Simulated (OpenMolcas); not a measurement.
Multiconfigurational calculation, with input and output: Mn⁴⁺

System: Mn⁴⁺, among 6 point charges of −2 e at 1.68 Å, tetragonal octahedron (D4h), axial distortion 0.99, whose field is part of the energies.
Method: state-averaged SS-CASPT2, IPEA shift 0.25, imaginary shift 0.1 hartree, closed shells 3s 3p correlated, active space 3 electrons in the shell 3d, basis ANO-RCC-VTZP, DKH2 scalar Hamiltonian, spin-orbit coupling by RASSI with atomic mean-field integrals (OpenMolcas).

## Input file
```
&GATEWAY
Coord
1

Mn 0.0 0.0 0.0
Basis=ANO-RCC-VTZP
Group=XYZ
NoMove
AngMom=0.0 0.0 0.0
AMFI
XField
3 Angstrom 0
1.680000 0.000000 0.000000 -2.000000
0.000000 1.680000 0.000000 -2.000000
0.000000 0.000000 1.663200 -2.000000
&SEWARD
&RASSCF
FileOrb=start.orb
Symmetry=1
Spin=4
nActEl=3 0 0
Inactive=3 6
Ras2=5 0
CIRoot=10 10 1
SDav=10
CIMx=300
Iter=120 100
PrWF=0.3
OrbListing=Nothing
MaxOrb=0
>>> COPY $Project.JobIph JOB001
&RASSCF
FileOrb=start.orb
Symmetry=1
Spin=2
nActEl=3 0 0
Inactive=3 6
Ras2=5 0
CIRoot=40 40 1
SDav=40
CIMx=300
Iter=120 100
PrWF=0.3
OrbListing=Nothing
MaxOrb=0
>>> COPY $Project.JobIph JOB002
&RASSI
NrOfJobIphs=2 10 40
1 2 3 4 5 6 7 8 9 10
1 2 3 4 5 6 7 8 9 10 11 12 13 14 15 16 17 18 19 20 21 22 23 24 25 26 27
28 29 30 31 32 33 34 35 36 37 38 39 40
IphNames
JOB001
JOB002
EJob
SpinOrbit
DIPRint=1.0
SOCoupling=1000.0
Subsets=2
Property=9
'ANGMOM' 1 'ANGMOM' 2 'ANGMOM' 3 'MLTPL  1' 1 'MLTPL  1' 2 'MLTPL  1' 3
'AMFI' 1 'AMFI' 2 'AMFI' 3
SOProperty=3
'ANGMOM' 1 'ANGMOM' 2 'ANGMOM' 3
>>> COPY JOB001 $Project.JobIph
&CASPT2
Multistate=10 1 2 3 4 5 6 7 8 9 10
NoMult
Frozen=2 3
IPEA=0.25
Imaginary=0.1
MaxIter=60
WThr=0.0 0.3 0.05
PrWF=0.5
NoMix
>>> COPY JOB002 $Project.JobIph
&CASPT2
Multistate=40 1 2 3 4 5 6 7 8 9 10 11 12 13 14 15 16 17 18 19 20 21 22
23 24 25 26 27 28 29 30 31 32 33 34 35 36 37 38 39 40
NoMult
Frozen=2 3
IPEA=0.25
Imaginary=0.1
MaxIter=60
WThr=0.0 0.3 0.05
PrWF=0.5
NoMix
```

The file start.orb holds starting orbitals from an earlier step. A driver script formed the levels outside the program, from RASSI's spin-orbit matrix and the CASPT2 energies (for multi-state variants, the effective Hamiltonian), averaged over the components of each term or state. The log and the time are those of the CASPT2 step.

Hardware: 1 thread of Arm Neoverse V1, 24 GiB of memory available, shared host.

Command:
```bash
OMP_NUM_THREADS=1 MOLCAS_MEM=1689 MOLCAS_PROJECT=a pymolcas a.inp > a.log  # once for each step of the input, in one work folder
```

## Output (extracts)
```
--- CASPT2 ---
Orbital specifications:
      -----------------------

      Symmetry species                           1   2
                                                ag  au
      Frozen orbitals                            2   3
      Inactive orbitals                          1   3
      Active orbitals                            5   0
      Secondary orbitals                        22  23
      Deleted orbitals                           0   0
      Number of basis functions                 30  29
Type of calculation                        SS-CASPT2
      Fock operator                              state-specific
      IPEA shift                                 0.25
      Real shift                                 0.00
      Imaginary shift                            0.10
      The input orbitals will be transformed to quasi-canonical
Reference energy:       -1168.7676502082
      E2 (Non-variational):      -0.3250310502
      Shift correction:          -0.0000559320
      E2 (Variational):          -0.3250869822
      Total energy:           -1169.0927371904
      Residual norm:              0.0000006013
      Reference weight:           0.96248
      Contributions to the CASPT2 correlation energy
      Active & Virtual Only:         -0.0194119624
      One Inactive Excited:          -0.1489540436
      Two Inactive Excited:          -0.1566650442
Reference energy:       -1168.7409667704
      E2 (Non-variational):      -0.3246022514
      Shift correction:          -0.0000550124
      E2 (Variational):          -0.3246572638
      Total energy:           -1169.0656240343
      Residual norm:              0.0000006138
      Reference weight:           0.96266
      Contributions to the CASPT2 correlation energy
      Active & Virtual Only:         -0.0190430098
      One Inactive Excited:          -0.1491407068
      Two Inactive Excited:          -0.1564185348
::    CASPT2 Root  1     Total energy:  -1169.09273719
::    CASPT2 Root  2     Total energy:  -1169.06562403
::    CASPT2 Root  3     Total energy:  -1169.06694630
::    CASPT2 Root  4     Total energy:  -1169.06694628
::    CASPT2 Root  5     Total energy:  -1169.04697811
::    CASPT2 Root  6     Total energy:  -1169.04697812
::    CASPT2 Root  7     Total energy:  -1169.04872929
::    CASPT2 Root  8     Total energy:  -1168.98582600
::    CASPT2 Root  9     Total energy:  -1168.98582598
::    CASPT2 Root 10     Total energy:  -1168.98499386
--- CASPT2 ---
Orbital specifications:
      -----------------------

      Symmetry species                           1   2
                                                ag  au
      Frozen orbitals                            2   3
      Inactive orbitals                          1   3
      Active orbitals                            5   0
      Secondary orbitals                        22  23
      Deleted orbitals                           0   0
      Number of basis functions                 30  29
Type of calculation                        SS-CASPT2
      Fock operator                              state-specific
      IPEA shift                                 0.25
      Real shift                                 0.00
      Imaginary shift                            0.10
      The input orbitals will be transformed to quasi-canonical
Reference energy:       -1168.6638874685
      E2 (Non-variational):      -0.3381440088
      Shift correction:          -0.0000673228
      E2 (Variational):          -0.3382113316
      Total energy:           -1169.0020988001
      Residual norm:              0.0000004823
      Reference weight:           0.95967
      Contributions to the CASPT2 correlation energy
      Active & Virtual Only:         -0.0259257408
      One Inactive Excited:          -0.1529637412
      Two Inactive Excited:          -0.1592545268
Reference energy:       -1168.6636306914
      E2 (Non-variational):      -0.3384099317
      Shift correction:          -0.0000677019
      E2 (Variational):          -0.3384776336
      Total energy:           -1169.0021083250
      Residual norm:              0.0000004633
      Reference weight:           0.95960
      Contributions to the CASPT2 correlation energy
      Active & Virtual Only:         -0.0259117202
      One Inactive Excited:          -0.1532452411
      Two Inactive Excited:          -0.1592529704
::    CASPT2 Root  1     Total energy:  -1169.00209880
::    CASPT2 Root  2     Total energy:  -1169.00210833
::    CASPT2 Root  3     Total energy:  -1168.99865292
::    CASPT2 Root  4     Total energy:  -1168.99821986
::    CASPT2 Root  5     Total energy:  -1168.99821986
::    CASPT2 Root  6     Total energy:  -1168.99015972
::    CASPT2 Root  7     Total energy:  -1168.98337375
::    CASPT2 Root  8     Total energy:  -1168.98378214
::    CASPT2 Root  9     Total energy:  -1168.98378214
::    CASPT2 Root 10     Total energy:  -1168.96697167
::    CASPT2 Root 11     Total energy:  -1168.96697167
::    CASPT2 Root 12     Total energy:  -1168.96684706
::    CASPT2 Root 13     Total energy:  -1168.96473333
::    CASPT2 Root 14     Total energy:  -1168.96459999
::    CASPT2 Root 15     Total energy:  -1168.96459998
::    CASPT2 Root 16     Total energy:  -1168.95783137
::    CASPT2 Root 17     Total energy:  -1168.95690073
::    CASPT2 Root 18     Total energy:  -1168.94780898
::    CASPT2 Root 19     Total energy:  -1168.94780898
::    CASPT2 Root 20     Total energy:  -1168.94604113
::    CASPT2 Root 21     Total energy:  -1168.93402778
::    CASPT2 Root 22     Total energy:  -1168.93350740
::    CASPT2 Root 23     Total energy:  -1168.93350740
::    CASPT2 Root 24     Total energy:  -1168.93347181
::    CASPT2 Root 25     Total energy:  -1168.93347183
::    CASPT2 Root 26     Total energy:  -1168.93005188
::    CASPT2 Root 27     Total energy:  -1168.91033475
::    CASPT2 Root 28     Total energy:  -1168.90876674
::    CASPT2 Root 29     Total energy:  -1168.88553194
::    CASPT2 Root 30     Total energy:  -1168.88187268
```

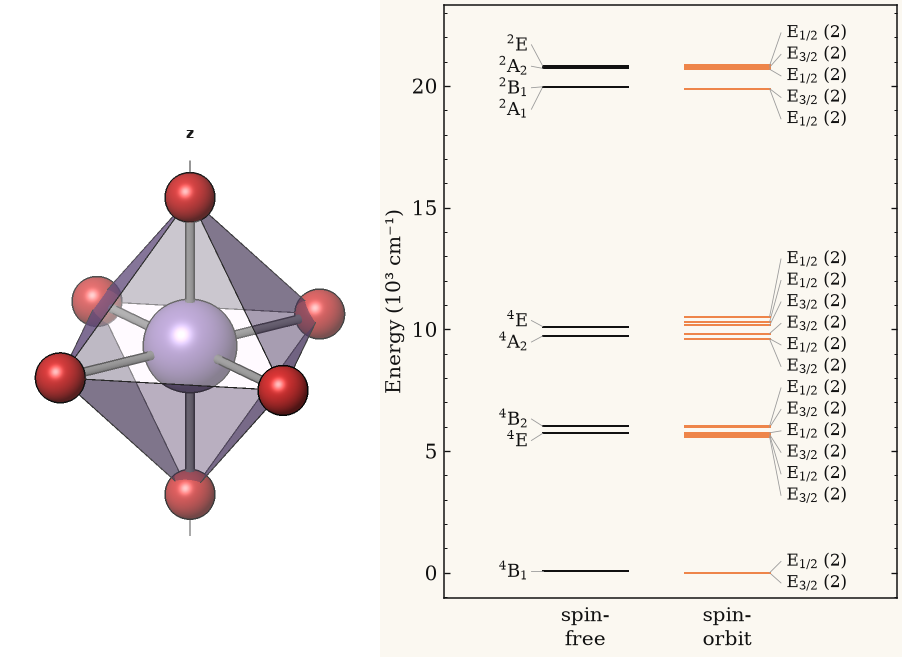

**Figure 1.** Mn⁴⁺ (3d³) among 6 point charges of −2 e at 1.68 Å, arranged as: tetragonal octahedron (D4h), axial distortion 0.99, with its levels. Labels give the representation in O, Td, D4 or D3 as the site allows (double group for half-integer spin) where it could be assigned and, in brackets, the degeneracy; spin-free states, where drawn, share the zero of the spin-orbit levels. The ground level is E₃/₂, a Kramers doublet, 100 % from states of spin multiplicity 4. Its principal g values are 1.80, 3.60 and 3.60, easy-plane. The next level lies at 1.3 cm⁻¹ (E₁/₂). The lowest spin-free state is ⁴B₁, from the free-ion F term; of the same spin there follow at 5,660 cm⁻¹ (⁴E), 5,950 cm⁻¹ (⁴B₂) and 9,660 cm⁻¹ (⁴A₂) above it.

## Key numbers

- outcome: converged
- energy of the lowest spin-free term: −1169.09274 hartree
- energy of the lowest spin-orbit level: −1169.09305 hartree
- CASPT2 correlation energy: −0.3251 hartree
- largest spread among components of a term: 0.0 cm⁻¹
- lowest reference weight: 0.953
- wall time: 6.3 s

## Notes

To bear in mind: point charges lack covalency, field too small at true ligand charges.
